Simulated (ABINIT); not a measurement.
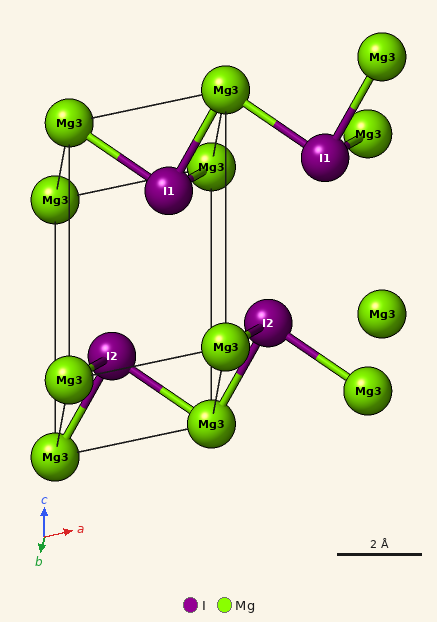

Fig. 1: The input geometry (ball-and-stick view of the cell of the calculation, repeated 2 × 1 × 1, seen at an oblique angle; atoms are numbered from 1 in the order of the input). An atom can appear more than once, as a periodic image. Near neighbours in the periodic cell (some may lie outside the picture): I has 3 Mg at 2.94 Å; Mg has 6 I at 2.94 Å.

## Dielectric calculation of MgI₂ (part 1 of 3)

- system: MgI₂ (3 atoms in the cell)
- method: Kohn-Sham DFT of a periodic cell, PBEsol, PseudoDojo NC SR PBEsol v0.4.1 standard, no spin polarisation (ABINIT 10.8.3)

The structure derives from an entry of the Crystallography Open Database.

**Input**
```
ndtset 3

pp_dirpath "./"
pseudos "I.upf, Mg.upf"

acell 3*1.0
rprim
     7.8234661560     0.0000000000     0.0000000000
    -3.9117330780     6.7753204368     0.0000000000
     0.0000000000     0.0000000000    13.0013157374
ntypat 2
znucl 53 12
natom 3
typat 1 1 2
xred
            2/3            1/3            3/4
            1/3            2/3            1/4
            0.0            0.0            0.0

ecut 38.0

ngkpt 4 4 2
nshiftk 1
shiftk 0.0 0.0 0.5

ixc -116133

nband 12
occopt 1

nstep 80
diemac 6.0

prteig 0
prtebands 0
prtwf 0
prtden 0
prtpot 0

kptopt1 1
tolvrs1 1.0e-15
prtwf1 1

iscf2 -3
rfelfd2 2
rfdir2 1 1 1
getwfk2 1
kptopt2 2
nqpt2 1
qpt2 0.0 0.0 0.0
tolwfr2 1.0e-18
prtwf2 1

rfelfd3 3
rfdir3 1 1 1
getwfk3 1
getddk3 2
kptopt3 2
nqpt3 1
qpt3 0.0 0.0 0.0
tolvrs3 1.0e-10
```

**File mrgddb.in**
```
merged_DDB
MgI2
2
runo_DS1_DDB
runo_DS3_DDB
```

**File anaddb.abi**
```
ddb_filepath "merged_DDB"
output_file "anaddb.abo"
outdata_prefix "ana"
asr 1
chneut 1
dipdip 1
dieflag 2
enunit 0
```

Run as:
```bash
abinit run.abi > log 2>&1
mrgddb < mrgddb.in > mrgddb.log 2>&1
anaddb anaddb.abi > anaddb.log 2>&1
```

**The program's output**
```
.Version 10.8.3 of ABINIT
 DATASET    1 : space group P-3 m 1 (#164); Bravais hP (primitive hexag.)
================================================================================
 Values of the parameters that define the memory need for DATASET  1.
     intxc =       0    ionmov =       0      iscf =       7    lmnmax =       6
     lnmax =       6     mgfft =      75  mpssoang =       3    mqgrid =    3608
     natom =       3  nloc_mem =       1    nspden =       1   nspinor =       1
    nsppol =       1      nsym =      12    n1xccc =    2501    ntypat =       2
    occopt =       1   xclevel =       2
       mpw =        7724          nfft =      151875          nkpt =           5
================================================================================
================================================================================

 DATASET    2 : space group P-3 m 1 (#164); Bravais hP (primitive hexag.)
================================================================================
 Values of the parameters that define the memory need for DATASET  2 (RF).
     intxc =       0      iscf =      -3    lmnmax =       6     lnmax =       6
     mgfft =      75  mpssoang =       3    mqgrid =    3608     natom =       3
  nloc_mem =       1    nspden =       1   nspinor =       1    nsppol =       1
      nsym =      12    n1xccc =    2501    ntypat =       2    occopt =       1
   xclevel =       2
      nfft =      151875          nkpt =          16
================================================================================
================================================================================

 DATASET    3 : space group P-3 m 1 (#164); Bravais hP (primitive hexag.)
================================================================================
 Values of the parameters that define the memory need for DATASET  3 (RF).
     intxc =       0      iscf =       7    lmnmax =       6     lnmax =       6
     mgfft =      75  mpssoang =       3    mqgrid =    3608     natom =       3
  nloc_mem =       1    nspden =       1   nspinor =       1    nsppol =       1
      nsym =      12    n1xccc =    2501    ntypat =       2    occopt =       1
   xclevel =       2
      nfft =      151875          nkpt =          16
================================================================================
================================================================================

--------------------------------------------------------------------------------
------------- Echo of variables that govern the present computation ------------
--------------------------------------------------------------------------------
 -outvars: echo values of preprocessed input variables --------
            acell      1.0000000000E+00  1.0000000000E+00  1.0000000000E+00 Bohr
              amu      1.26904470E+02  2.43050000E+01
           diemac      6.00000000E+00
             ecut      3.80000000E+01 Hartree
           getddk1          0
           getddk2          0
           getddk3          2
           getwfk1          0
           getwfk2          1
           getwfk3          1
             iscf1          7
             iscf2         -3
             iscf3          7
              ixc     -116133
           jdtset        1    2    3
           kptopt1          1
           kptopt2          2
           kptopt3          2
         kptrlatt        4    0    0      0    4    0      0    0    2
          kptrlen      2.60026315E+01
            natom           3
            nband1         12
            nband2         12
            nband3         12
           ndtset           3
            ngfft          45      45      75
             nkpt1          5
             nkpt2         16
             nkpt3         16
             nqpt1          0
             nqpt2          1
             nqpt3          1
            nstep          80
             nsym          12
           ntypat           2
        optdriver1          0
        optdriver2          1
        optdriver3          1
           prtden           0
        prtebands           0
           prteig           0
            prtwf1          1
            prtwf2          1
            prtwf3          0
           rfelfd1          0
           rfelfd2          2
           rfelfd3          3
            rprim      7.8234661560E+00  0.0000000000E+00  0.0000000000E+00
                      -3.9117330780E+00  6.7753204368E+00  0.0000000000E+00
                       0.0000000000E+00  0.0000000000E+00  1.3001315737E+01
           shiftk      0.00000000E+00  0.00000000E+00  5.00000000E-01
          spgroup         164
           tolvrs1     1.00000000E-15
           tolvrs2     0.00000000E+00
           tolvrs3     1.00000000E-10
           tolwfr1     0.00000000E+00
           tolwfr2     1.00000000E-18
           tolwfr3     0.00000000E+00
            typat      1  1  2
           xangst      2.0699999986E+00  1.1951150564E+00  5.1599999965E+00
                       6.9142978109E-18  2.3902301129E+00  1.7199999988E+00
                       0.0000000000E+00  0.0000000000E+00  0.0000000000E+00
            xcart      3.9117330780E+00  2.2584401456E+00  9.7509868031E+00
                       1.3066129216E-17  4.5168802912E+00  3.2503289343E+00
                       0.0000000000E+00  0.0000000000E+00  0.0000000000E+00
             xred      6.6666666667E-01  3.3333333333E-01  7.5000000000E-01
                       3.3333333333E-01  6.6666666667E-01  2.5000000000E-01
                       0.0000000000E+00  0.0000000000E+00  0.0000000000E+00
            znucl       53.00000   12.00000

================================================================================

 chkinp: Checking input parameters for consistency, jdtset=   1.

 chkinp: Checking input parameters for consistency, jdtset=   2.

 chkinp: Checking input parameters for consistency, jdtset=   3.

================================================================================
== DATASET  1 ==================================================================

--- !DatasetInfo
iteration_state: {dtset: 1, }
dimensions: {natom: 3, nkpt: 5, mband: 12, nsppol: 1, nspinor: 1, nspden: 1, mpw: 7724, }
cutoff_energies: {ecut:  38.0, pawecutdg:  -1.0, }
electrons: {nelect:   2.40000000E+01, charge:   0.00000000E+00, occopt:   1.00000000E+00, tsmear:   1.00000000E-02, }
meta: {optdriver: 0, ionmov: 0, optcell: 0, iscf: 7, paral_kgb: 0, }
...

 Real(R)+Recip(G) space primitive vectors, cartesian coordinates (Bohr,Bohr^-1):
 R(1)=  7.8234662  0.0000000  0.0000000  G(1)=  0.1278206  0.0737972  0.0000000
 R(2)= -3.9117331  6.7753204  0.0000000  G(2)=  0.0000000  0.1475945  0.0000000
 R(3)=  0.0000000  0.0000000 13.0013157  G(3)=  0.0000000  0.0000000  0.0769153
 Unit cell volume ucvol=  6.8915411E+02 bohr^3
 Angles (23,13,12)=  9.00000000E+01  9.00000000E+01  1.20000000E+02 degrees

 getcut: wavevector=  0.0000  0.0000  0.0000  ngfft=  45  45  75
         ecut(hartree)=     38.000   => boxcut(ratio)=   2.02673

--- Pseudopotential description ------------------------------------------------
- pspini: atom type   1  psp file is ./I.upf
  53.00000   7.00000  180301                  znucl, zion, pspdat
12 -116133 2 -1 1182                          pspcod,pspxc,lmax,lloc,mmax
     nproj     2     2     2

- pspini: atom type   2  psp file is ./Mg.upf
  12.00000  10.00000  180301                  znucl, zion, pspdat
12 -116133 1 -1 1510                          pspcod,pspxc,lmax,lloc,mmax
     nproj     2     2     0

   1.09120889E+03                                ecore*ucvol(ha*bohr**3)
--------------------------------------------------------------------------------

================================================================================

--- !BeginCycle
iteration_state: {dtset: 1, }
solver: {iscf: 7, nstep: 80, nline: 4, wfoptalg: 0, }
tolerances: {tolvrs: 1.00E-15, }
...

     iter   Etot(hartree)      deltaE(h)  residm     vres2
 ETOT  1  -85.128970663889    -8.513E+01 1.196E+00 5.665E+01
 ETOT  2  -85.323640165443    -1.947E-01 1.828E-05 2.232E+00
 ETOT  3  -85.323783210061    -1.430E-04 3.544E-06 5.997E-01
 ETOT  4  -85.323804728916    -2.152E-05 2.858E-07 1.580E-02
 ETOT  5  -85.323805567584    -8.387E-07 1.948E-08 2.526E-03
 ETOT  6  -85.323805629039    -6.146E-08 4.572E-10 5.603E-05
 ETOT  7  -85.323805631298    -2.259E-09 6.410E-11 1.077E-05
 ETOT  8  -85.323805632034    -7.359E-10 9.351E-12 1.278E-07
 ETOT  9  -85.323805632038    -3.624E-12 5.834E-14 7.856E-09
 ETOT 10  -85.323805632040    -2.657E-12 1.610E-15 6.733E-11
 ETOT 11  -85.323805632042    -1.563E-12 1.791E-17 1.719E-12
 ETOT 12  -85.323805632038     4.292E-12 3.348E-19 5.327E-14
 ETOT 13  -85.323805632042    -4.533E-12 1.089E-20 1.198E-15
 ETOT 14  -85.323805632043    -5.826E-13 8.564E-22 3.538E-16

 At SCF step   14       vres2   =  3.54E-16 < tolvrs=  1.00E-15 =>converged.

 Cartesian components of stress tensor (hartree/bohr^3)
  sigma(1 1)=  1.85771383E-05  sigma(3 2)=  0.00000000E+00
  sigma(2 2)=  1.85771383E-05  sigma(3 1)=  0.00000000E+00
  sigma(3 3)=  4.31717274E-05  sigma(2 1)=  0.00000000E+00

--- !ResultsGS
iteration_state: {dtset: 1, }
comment   : Summary of ground state results
lattice_vectors:
- [  7.8234662,   0.0000000,   0.0000000, ]
- [ -3.9117331,   6.7753204,   0.0000000, ]
- [  0.0000000,   0.0000000,  13.0013157, ]
lattice_lengths: [   7.82347,    7.82347,   13.00132, ]
lattice_angles: [ 90.000,  90.000, 120.000, ] # degrees, (23, 13, 12)
lattice_volume:   6.8915411E+02
convergence: {deltae: -5.826E-13, res2:  3.538E-16, residm:  8.564E-22, diffor: null, }
etotal    :  -8.53238056E+01
entropy   :   0.00000000E+00
fermie    :   5.25412031E-02
cartesian_stress_tensor: # hartree/bohr^3
- [  1.85771383E-05,   0.00000000E+00,   0.00000000E+00, ]
- [  0.00000000E+00,   1.85771383E-05,   0.00000000E+00, ]
- [  0.00000000E+00,   0.00000000E+00,   4.31717274E-05, ]
pressure_GPa:  -7.8776E-01
xred      :
- [  6.6667E-01,   3.3333E-01,   7.5000E-01,  I]
- [  3.3333E-01,   6.6667E-01,   2.5000E-01,  I]
- [  0.0000E+00,   0.0000E+00,   0.0000E+00, Mg]
cartesian_forces: # hartree/bohr
- [ -5.73625801E-30,  -2.31828107E-29,   5.62939996E-03, ]
- [ -5.73625801E-30,   5.63011118E-29,  -5.62939996E-03, ]
- [  1.14725160E-29,  -3.31183010E-29,  -0.00000000E+00, ]
force_length_stats: {min:   3.50491154E-29, max:   5.62939996E-03, mean:   3.75293331E-03, }
...

 Integrated electronic density in atomic spheres:
 ------------------------------------------------
 Atom  Sphere_radius  Integrated_density
    1        2.00000          2.87910014
    2        2.00000          2.87910014
    3        2.00000          8.22383182
================================================================================

 ----iterations are completed or convergence reached----

 Mean square residual over all n,k,spin=   28.976E-23; max=  85.645E-23
 reduced coordinates (array xred) for    3 atoms
       0.666666666667      0.333333333333      0.750000000000
       0.333333333333      0.666666666667      0.250000000000
       0.000000000000      0.000000000000      0.000000000000
 rms dE/dt=  3.4502E-02; max dE/dt=  7.3190E-02; dE/dt below (all hartree)
    1       0.000000000000     -0.000000000000     -0.073189606328
    2       0.000000000000     -0.000000000000      0.073189606328
    3       0.000000000000      0.000000000000      0.000000000000

 cartesian coordinates (angstrom) at end:
    1      2.06999999860874     1.19511505642919     5.15999999648936
    2      0.00000000000000     2.39023011285839     1.71999999882978
    3      0.00000000000000     0.00000000000000     0.00000000000000

 cartesian forces (hartree/bohr) at end:
    1     -0.00000000000000    -0.00000000000000     0.00562939996277
    2     -0.00000000000000     0.00000000000000    -0.00562939996277
    3      0.00000000000000    -0.00000000000000    -0.00000000000000
 frms,max,avg= 2.6537246E-03 5.6294000E-03   0.000E+00  0.000E+00  0.000E+00 h/b

 cartesian forces (eV/Angstrom) at end:
    1     -0.00000000000000    -0.00000000000000     0.28947538493301
    2     -0.00000000000000     0.00000000000000    -0.28947538493301
    3      0.00000000000000    -0.00000000000000    -0.00000000000000
 frms,max,avg= 1.3646001E-01 2.8947538E-01   0.000E+00  0.000E+00  0.000E+00 e/A
 length scales=  1.000000000000  1.000000000000  1.000000000000 bohr
              =  0.529177210544  0.529177210544  0.529177210544 angstroms
 Fermi (or HOMO) energy (hartree) =   0.05254   Average Vxc (hartree)=  -0.31267
 Eigenvalues (hartree) for nkpt=   5  k points:
 kpt#   1, nband= 12, wtk=  0.06250, kpt=  0.0000  0.0000  0.2500 (reduced coord)
  -2.70174   -1.48648   -1.48648   -1.48638   -0.38679   -0.36803   -0.06662    0.02693
   0.04253    0.04253    0.05254    0.05254
 prteigrs : prtvol=0 or 1, do not print more k-points.

--- !EnergyTerms
iteration_state     : {dtset: 1, }
comment             : Components of total free energy in Hartree
kinetic             :  4.01642907322476E+01
hartree             :  3.07823624114975E+01
xc                  : -1.57208994127223E+01
Ewald energy        : -4.11460405788876E+01
psp_core            :  1.58340328754324E+00
local_psp           : -8.68224647055228E+01
non_local_psp       : -1.41644573661985E+01
total_energy        : -8.53238056320429E+01
total_energy_eV     : -2.32177903103053E+03
band_energy         : -1.58432318180781E+01
...

 Cartesian components of stress tensor (hartree/bohr^3)
  sigma(1 1)=  1.85771383E-05  sigma(3 2)=  0.00000000E+00
  sigma(2 2)=  1.85771383E-05  sigma(3 1)=  0.00000000E+00
  sigma(3 3)=  4.31717274E-05  sigma(2 1)=  0.00000000E+00

-Cartesian components of stress tensor (GPa)         [Pressure= -7.8776E-01 GPa]
- sigma(1 1)=  5.46558278E-01  sigma(3 2)=  0.00000000E+00
- sigma(2 2)=  5.46558277E-01  sigma(3 1)=  0.00000000E+00
- sigma(3 3)=  1.27015607E+00  sigma(2 1)=  0.00000000E+00

================================================================================
== DATASET  2 ==================================================================

--- !DatasetInfo
iteration_state: {dtset: 2, }
dimensions: {natom: 3, nkpt: 16, mband: 12, nsppol: 1, nspinor: 1, nspden: 1, mpw: 7724, }
cutoff_energies: {ecut:  38.0, pawecutdg:  -1.0, }
electrons: {nelect:   2.40000000E+01, charge:   0.00000000E+00, occopt:   1.00000000E+00, tsmear:   1.00000000E-02, }
meta: {optdriver: 1, rfelfd: 2, }
...

 mkfilename : getwfk/=0, take file _WFK from output of DATASET   1.

 Real(R)+Recip(G) space primitive vectors, cartesian coordinates (Bohr,Bohr^-1):
 R(1)=  7.8234662  0.0000000  0.0000000  G(1)=  0.1278206  0.0737972  0.0000000
 R(2)= -3.9117331  6.7753204  0.0000000  G(2)=  0.0000000  0.1475945  0.0000000
 R(3)=  0.0000000  0.0000000 13.0013157  G(3)=  0.0000000  0.0000000  0.0769153
 Unit cell volume ucvol=  6.8915411E+02 bohr^3
 Angles (23,13,12)=  9.00000000E+01  9.00000000E+01  1.20000000E+02 degrees
 setup1 : take into account q-point for computing boxcut.

 getcut: wavevector=  0.0000  0.0000  0.0000  ngfft=  45  45  75
         ecut(hartree)=     38.000   => boxcut(ratio)=   2.02673
--------------------------------------------------------------------------------

 ==>  initialize data related to q vector <==

 The list of irreducible perturbations for this q vector is:
    1)    idir= 1    ipert=   4
    2)    idir= 2    ipert=   4
    3)    idir= 3    ipert=   4

================================================================================
```

A run of the ABINIT calculation behind this (3 atoms in its input) needed 3.6 min of wall time on one thread of Arm Neoverse V1. The host was shared, so the time is rough.
